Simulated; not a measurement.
**Geometry relaxation of Mo₆S (part 1 of 2)**

System: Mo₆S (slab, 7 atoms in the cell).
Method: DFT PBE, scalar-relativistic, plane waves, PAW, PAW set soft_1, no spin polarisation.

The structure derives from an entry of the Crystallography Open Database. The input holds or restrains some coordinates. Forces given for the steps count only the free coordinates. Figures and captions count atoms from 1; the log counts them from 0 in places.

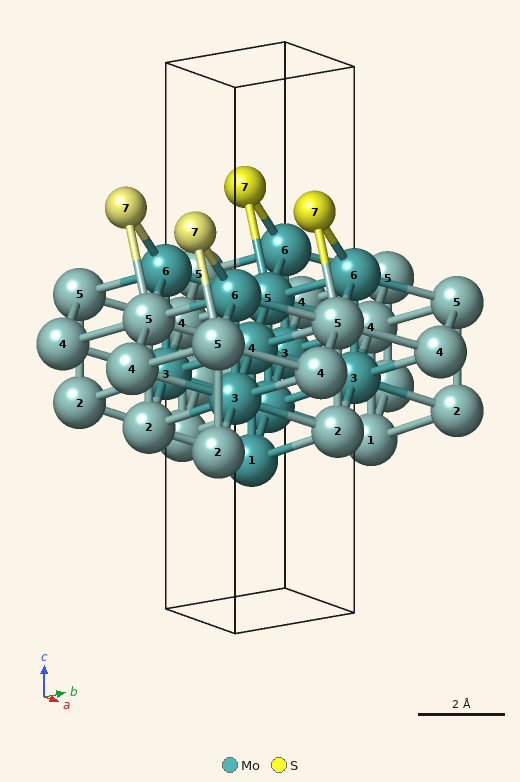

The starting structure (ball-and-stick view of the cell of the calculation, with the vacuum cut short, seen slightly off an axis; neighbours outside the cell are drawn fainter; atoms are numbered from 1 in the order of the input). An atom can appear more than once, as a periodic image.

**Results in brief**

- outcome: converged under the restraints of the input
- electrons treated: 90
- free energy: −30633.1788 eV
- work function, top face: 5.58 eV
- work function, bottom face: 3.53 eV
- Fermi energy: 3.098 eV
- gap on the k-point mesh: none (metallic)
- final volume: 341.85 Å³
- work function (upper face): 5.58 eV
- largest force (length of the vector) at the end, held atoms and coordinates included: 2.011 eV/Å
- hardware: 1 thread of AMD EPYC (Zen 5), 32 GiB of memory available, shared host
- wall time: 37 s
- peak memory: 0.68 GiB

**Remarks**

Warnings of the run: the exchange-correlation potential is rough where the density is thin.

**The input**
```yaml
crystal:
  lattice:
    - [4.4695765303, 0.0, 0.0]
    - [-2.2347882651, 3.8707668194, 0.0]
    - [0.0, 0.0, 19.7595667358]
  atoms:
    - { symbol: Mo, position: [0.6666666667, 0.3333333333, 0.2024335884] }
    - { symbol: Mo, position: [0.3333333333, 0.6666666667, 0.2486060831] }
    - { symbol: Mo, position: [0.0, 0.0, 0.2947785777] }
    - { symbol: Mo, position: [0.6666666667, 0.3333333333, 0.3368821122] }
    - { symbol: Mo, position: [0.3333333333, 0.6666666667, 0.3779725574] }
    - { symbol: Mo, position: [0.0, 0.0, 0.4180034333] }
    - { symbol: S, position: [0.0, 0.6666666667, 0.5014885573] }
basis:
  ecutwfc: 420
kpoints:
  mp_grid: { grid: [6, 6, 1] }
hamiltonian:
  xc: pbe
  pseudopotentials: { kind: paw, paw: { folder: soft_1 } }
scf:
  occupations: { method: gaussian, width: 0.1 }
output:
  forces: true
  eigenvalues: true
  write_density: true
  write_potential: true
  elf: true
  volumetric_format: npy
relax:
  adjacent_minimum: "off"
  f_tol: 0.025
  max_steps: 16
  constraints: [{ sites: [0, 1, 2, 3, 4, 5] }, { sites: [6], fix: xy }]
efield:
  axis: 3
  dipole_correction: true
  ramp_width: 0.04
```

Launch command:
```bash
dft run input.yaml --threads 1 --pin off --max-ram 3072MiB --backend cpu --events-out ev --progress --plain --runs-dir out
```

**What the program printed**
```
Engine: dft, x86_64-unknown-linux-gnu
Pseudopotentials: kind: paw
Pseudopotential: Mo, paw, valence charge 14, recommended cutoff 420 eV (normal), [file]
Pseudopotential: S, paw, valence charge 6, recommended cutoff 420 eV (normal), [file]
Functional definition: PBE
  parameter kappa = 0.804
  parameter beta = 0.06672455060314922
  exchange = pbe_x(kappa = kappa, mu = beta*pi^2/3)
  correlation = pbe_c(beta = beta)
Crystal: 7 atoms, lattice volume = 341.854 Å³
Basis set: ecut = 420 eV, 6697 PW (Γ), exchange–correlation on 60×60×270 points (8 copies of the dense FFT grid, shifted against one another)
Bands: 54, of which v1, the nominal top of the filled ones, is band 45 counted from 1 (44 counted from 0)
Symmetry: 1 space group operations
Space group: P1 (ITA 1), of the structure as read, at distance tolerance 7.0e-5 Å
k-points: 20 of 36 (time reversal used)
Non-local potential: Mo, projectors of the file, l = 0: 3, l = 1: 2, l = 2: 2, l = 3: 1
Non-local potential: S, projectors of the file, l = 0: 2, l = 1: 2, l = 2: 1
PAW form: soft (Blöchl's): semilocal exchange-correlation on the pseudo side does not see the compensation charge
PAW one-centre angular grid: Mo, 590 points (default); XC on 64 Gauss nodes
PAW one-centre angular grid: S, 110 points (default); XC on 64 Gauss nodes
Initial density: superposition of atomic densities (neutral atoms: chi_scale 0, normalization atom)
Initial wavefunctions: pseudopotential atomic-orbital guess
Functional: x = pbe(κ = 0.804, μ = 0.2195149727645171), c = pbe(β = 0.06672455060314922)
SCF iter   1: F=—  HF=-30638.810689 eV  |F-HF|=—  |Δ(HF+E_count)|=         —  Δρ=5.88e-2  dr2=3.87e1  ethr=3.10e-3  p=-0.000 e·Å  D=-3.84e-8 V/Å  ΔV_dip=0.00 eV  dr2_dipole=6.70e0  V_vac-E_F(+/−)=6.12/6.12 eV  ⟨swp⟩=9.7  Hψ=5549  notcnv=0
efield: sawtooth ramp at fractional position 0.8320 (placed from the atoms, in the widest stretch of the axis that holds none; the zero of the levels goes with the place), width 0.0400; the density the first Hamiltonian is built on has a dipole p = -0.000 e·Å; the dipole correction subtracts the counter field D = -3.84e-8 V/Å, which shifts the + side's vacuum level by +0.00 eV against the − side's; the planar-averaged density in the ramp window peaks in size at 1.8e-6 e/Å³
preconditioner: auto → LDOS  [metal: Δε(μ)=0.023 eV  Ē_g=4.726 eV  σ=0.100 eV  W_gap=0.13  n_scr=66 (ndim 8)  ℏωp=13.0 eV  f_vac=0.554  D(μ)=5.11/eV (n_scr^D=16)  β→1.0]
SCF iter   2: F=—  HF=-30638.148132 eV  |F-HF|=—  |Δ(HF+E_count)|=   6.63e-1  Δρ=5.90e-2  dr2=5.14e1  ethr=3.10e-3  p=-0.285 e·Å  D=-1.51e-1 V/Å  ΔV_dip=2.99 eV  dr2_dipole=5.66e0  V_vac-E_F(+/−)=5.68/2.69 eV  ⟨swp⟩=4.5  Hψ=2931  notcnv=0  defer=54
SCF iter   3: F=—  HF=-30633.326474 eV  |F-HF|=—  |Δ(HF+E_count)|=    4.82e0  Δρ=1.25e-2  dr2=2.28e0  ethr=3.10e-3  p=-0.119 e·Å  D=-6.31e-2 V/Å  ΔV_dip=1.25 eV  dr2_dipole=6.25e-1  V_vac-E_F(+/−)=5.68/4.44 eV  ⟨swp⟩=4.1  Hψ=2696  notcnv=0  defer=47
SCF iter   4: F=—  HF=-30633.197550 eV  |F-HF|=—  |Δ(HF+E_count)|=   1.29e-1  Δρ=3.86e-3  dr2=2.46e-1  ethr=2.53e-3  p=-0.164 e·Å  D=-8.70e-2 V/Å  ΔV_dip=1.72 eV  dr2_dipole=7.83e-2  V_vac-E_F(+/−)=5.73/4.02 eV  ⟨swp⟩=2.1  Hψ=1353  notcnv=0  defer=47
SCF iter   5: F=—  HF=-30633.163503 eV  |F-HF|=—  |Δ(HF+E_count)|=   3.40e-2  Δρ=1.34e-3  dr2=1.44e-2  ethr=2.73e-4  p=-0.188 e·Å  D=-9.98e-2 V/Å  ΔV_dip=1.97 eV  dr2_dipole=1.28e-4  V_vac-E_F(+/−)=5.71/3.73 eV  ⟨swp⟩=2.1  Hψ=1597  notcnv=0  defer=47
SCF iter   6: F=—  HF=-30633.163326 eV  |F-HF|=—  |Δ(HF+E_count)|=   1.77e-4  Δρ=5.22e-4  dr2=2.57e-3  ethr=1.60e-5  p=-0.194 e·Å  D=-1.03e-1 V/Å  ΔV_dip=2.03 eV  dr2_dipole=2.30e-5  V_vac-E_F(+/−)=5.70/3.67 eV  ⟨swp⟩=2.0  Hψ=1494  notcnv=0  defer=47
SCF iter   7: F=—  HF=-30633.163251 eV  |F-HF|=—  |Δ(HF+E_count)|=   7.50e-5  Δρ=2.39e-4  dr2=6.06e-4  ethr=2.86e-6  p=-0.200 e·Å  D=-1.06e-1 V/Å  ΔV_dip=2.09 eV  dr2_dipole=8.19e-5  V_vac-E_F(+/−)=5.70/3.60 eV  ⟨swp⟩=2.0  Hψ=1473  notcnv=0  defer=47
SCF iter   8: F=—  HF=-30633.163219 eV  |F-HF|=—  |Δ(HF+E_count)|=   3.17e-5  Δρ=9.10e-5  dr2=7.38e-5  ethr=6.73e-7  p=-0.204 e·Å  D=-1.08e-1 V/Å  ΔV_dip=2.14 eV  dr2_dipole=4.77e-6  V_vac-E_F(+/−)=5.69/3.56 eV  ⟨swp⟩=2.4  Hψ=1542  notcnv=0  defer=47
SCF iter   9: F=-30633.163209 eV  HF=-30633.163215 eV  |F-HF|=5.80e-6  |Δ(HF+E_count)|=   4.41e-6  Δρ=3.87e-5  dr2=1.21e-5  ethr=1.74e-8  p=-0.206 e·Å  D=-1.09e-1 V/Å  ΔV_dip=2.16 eV  dr2_dipole=4.67e-8  V_vac-E_F(+/−)=5.70/3.54 eV  ⟨swp⟩=25.4  Hψ=13339  notcnv=0
SCF 1 converged in 9 iterations: F = -30633.163209 eV  dr2 = 1.21e-5
  greatest PAW one-centre occupation: 0.999 electrons in one spin orbital (limit 2), on the Mo atom at site 1 (counted from 0), in its partial waves of l = 0
relax step   1: F+E_penalty+E_count = -30633.16320902 eV  Δ(F+E_penalty+E_count) = +0.000e0 eV  max|allowed force component| = 5.870e-1 eV/Å  Δτ_max = 0.0000 Å  (9 SCF iters, dr2 threshold 1.56e-5 eV, accepted)
Initial density: handed on by an earlier stage of this run
Initial wavefunctions: those handed on with the density
iter 1 solved again at ethr=4.29e-5 eV; its pass at ethr=3.10e-3 eV (dr2=3.86e-2 eV) is discarded
SCF iter   1: F=—  HF=-30633.183087 eV  |F-HF|=—  |Δ(HF+E_count)|=         —  Δρ=1.78e-3  dr2=3.88e-2  ethr=4.29e-5  p=-0.206 e·Å  D=-1.09e-1 V/Å  ΔV_dip=2.16 eV  dr2_dipole=1.04e-2  V_vac-E_F(+/−)=5.69/3.54 eV  ⟨swp⟩=2.0  Hψ=3162  notcnv=0  defer=45
efield: sawtooth ramp at fractional position 0.8320 (handed on by an earlier solve), width 0.0400; the density the first Hamiltonian is built on has a dipole p = -0.206 e·Å; the dipole correction subtracts the counter field D = -1.09e-1 V/Å, which shifts the + side's vacuum level by +2.16 eV against the − side's; the planar-averaged density in the ramp window peaks in size at 4.5e-6 e/Å³
preconditioner: auto → LDOS  [metal: Δε(μ)=0.020 eV  Ē_g=4.141 eV  σ=0.100 eV  W_gap=0.11  n_scr=66 (ndim 8)  ℏωp=13.0 eV  f_vac=0.566  D(μ)=9.51/eV (n_scr^D=68)  β→1.0]
SCF iter   2: F=—  HF=-30633.179554 eV  |F-HF|=—  |Δ(HF+E_count)|=   3.53e-3  Δρ=8.80e-4  dr2=5.62e-3  ethr=4.29e-5  p=-0.195 e·Å  D=-1.03e-1 V/Å  ΔV_dip=2.04 eV  dr2_dipole=5.20e-4  V_vac-E_F(+/−)=5.57/3.53 eV  ⟨swp⟩=2.0  Hψ=1493  notcnv=0  defer=45
SCF iter   3: F=—  HF=-30633.179221 eV  |F-HF|=—  |Δ(HF+E_count)|=   3.33e-4  Δρ=5.18e-4  dr2=2.04e-3  ethr=6.24e-6  p=-0.197 e·Å  D=-1.04e-1 V/Å  ΔV_dip=2.06 eV  dr2_dipole=1.09e-4  V_vac-E_F(+/−)=5.59/3.53 eV  ⟨swp⟩=3.0  Hψ=2098  notcnv=0  defer=45
SCF iter   4: F=—  HF=-30633.178814 eV  |F-HF|=—  |Δ(HF+E_count)|=   4.07e-4  Δρ=1.67e-4  dr2=2.64e-4  ethr=2.27e-6  p=-0.196 e·Å  D=-1.04e-1 V/Å  ΔV_dip=2.05 eV  dr2_dipole=3.72e-5  V_vac-E_F(+/−)=5.58/3.53 eV  ⟨swp⟩=2.1  Hψ=1567  notcnv=0  defer=45
SCF iter   5: F=-30633.178758 eV  HF=-30633.178774 eV  |F-HF|=1.67e-5  |Δ(HF+E_count)|=   3.92e-5  Δρ=4.70e-5  dr2=1.98e-5  ethr=2.39e-8  p=-0.195 e·Å  D=-1.03e-1 V/Å  ΔV_dip=2.04 eV  dr2_dipole=1.31e-6  V_vac-E_F(+/−)=5.57/3.53 eV  ⟨swp⟩=20.9  Hψ=12058  notcnv=0
SCF 2 converged in 5 iterations: F = -30633.178758 eV  dr2 = 1.98e-5
relax step   2: F+E_penalty+E_count = -30633.17875774 eV  Δ(F+E_penalty+E_count) = -1.555e-2 eV  max|allowed force component| = 3.674e-2 eV/Å  Δτ_max = 0.0556 Å  (5 SCF iters, dr2 threshold 2.15e-5 eV, accepted)
SCF iter   1: F=—  HF=-30633.178445 eV  |F-HF|=—  |Δ(HF+E_count)|=         —  Δρ=8.55e-5  dr2=6.56e-5  ethr=1.39e-6  p=-0.195 e·Å  D=-1.03e-1 V/Å  ΔV_dip=2.04 eV  dr2_dipole=2.12e-5  V_vac-E_F(+/−)=5.57/3.53 eV  ⟨swp⟩=2.0  Hψ=1827  notcnv=0
efield: sawtooth ramp at fractional position 0.8320 (handed on by an earlier solve), width 0.0400; the density the first Hamiltonian is built on has a dipole p = -0.195 e·Å; the dipole correction subtracts the counter field D = -1.03e-1 V/Å, which shifts the + side's vacuum level by +2.04 eV against the − side's; the planar-averaged density in the ramp window peaks in size at 4.5e-6 e/Å³
preconditioner: auto → LDOS  [metal: Δε(μ)=0.015 eV  Ē_g=4.147 eV  σ=0.100 eV  W_gap=0.08  n_scr=66 (ndim 8)  ℏωp=13.0 eV  f_vac=0.566  D(μ)=9.49/eV (n_scr^D=68)  β→1.0]
SCF iter   2: F=—  HF=-30633.178843 eV  |F-HF|=—  |Δ(HF+E_count)|=   3.98e-4  Δρ=3.33e-5  dr2=7.84e-6  ethr=7.28e-8  p=-0.196 e·Å  D=-1.04e-1 V/Å  ΔV_dip=2.05 eV  dr2_dipole=6.43e-7  V_vac-E_F(+/−)=5.58/3.53 eV  ⟨swp⟩=2.0  Hψ=1691  notcnv=0
SCF iter   3: F=—  HF=-30633.178842 eV  |F-HF|=—  |Δ(HF+E_count)|=   2.21e-7  Δρ=2.07e-5  dr2=2.89e-6  ethr=8.71e-9  p=-0.195 e·Å  D=-1.03e-1 V/Å  ΔV_dip=2.04 eV  dr2_dipole=1.68e-7  V_vac-E_F(+/−)=5.57/3.53 eV  ⟨swp⟩=3.0  Hψ=2011  notcnv=0
SCF iter   4: F=—  HF=-30633.178842 eV  |F-HF|=—  |Δ(HF+E_count)|=   6.13e-7  Δρ=3.26e-6  dr2=1.11e-7  ethr=3.21e-9  p=-0.196 e·Å  D=-1.04e-1 V/Å  ΔV_dip=2.05 eV  dr2_dipole=1.97e-8  V_vac-E_F(+/−)=5.58/3.53 eV  ⟨swp⟩=3.7  Hψ=2312  notcnv=0
SCF iter   5: F=-30633.178842 eV  HF=-30633.178842 eV  |F-HF|=2.51e-9  |Δ(HF+E_count)|=   1.25e-8  Δρ=1.26e-6  dr2=6.17e-9  ethr=1.11e-10  p=-0.196 e·Å  D=-1.04e-1 V/Å  ΔV_dip=2.05 eV  dr2_dipole=1.27e-10  V_vac-E_F(+/−)=5.58/3.53 eV  ⟨swp⟩=15.1  Hψ=8670  notcnv=0
SCF 3 converged in 5 iterations: F = -30633.178842 eV  dr2 = 6.17e-9
relax step   3: F+E_penalty+E_count = -30633.17884177 eV  Δ(F+E_penalty+E_count) = -8.403e-5 eV  max|allowed force component| = 2.831e-3 eV/Å  Δτ_max = 0.0032 Å  (5 SCF iters, accepted)
```

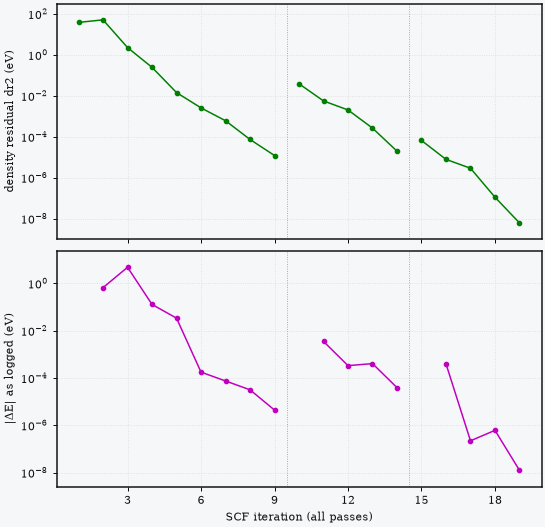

Convergence of the self-consistent field: density residual dr2 and size of the energy change against the SCF iteration. The dotted lines part the SCF passes of the relaxation: geometry steps, rejected trials and re-solves on a re-selected basis. The passes take 9, 5 and 5 iterations.

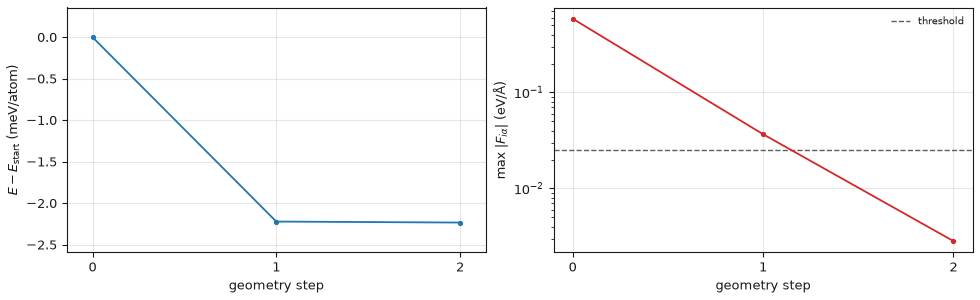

Progress of the restrained relaxation, step by step (the first geometry is step 0 here and step 1 in the log).

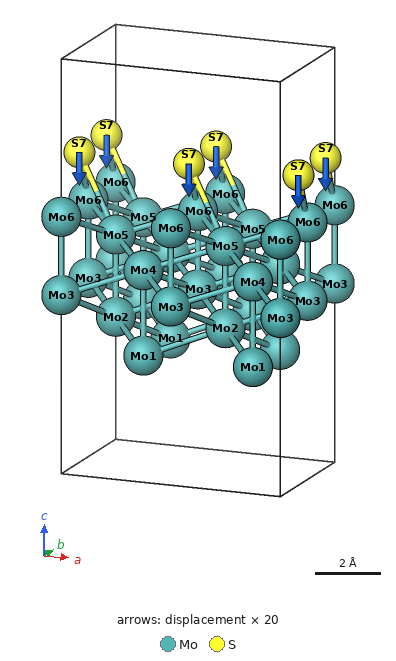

The starting structure with the displacements as blue arrows, magnified 20 times (ball-and-stick view of the 2 × 2 repeat of the cell, with the vacuum cut short, seen slightly off an axis). Over 2 geometry steps the energy falls by 2.2 meV per atom. The largest force component goes from 0.59 to 0.0028 eV/Å. S7 moves most: 0.052 Å. Mo stays in place. The lattice vectors keep their values. Among the contacts that change: Mo5–S7 2.859 → 2.815 Å, Mo6–S7 2.223 → 2.184 Å. (Atoms are counted from 1 in the order of the input.)
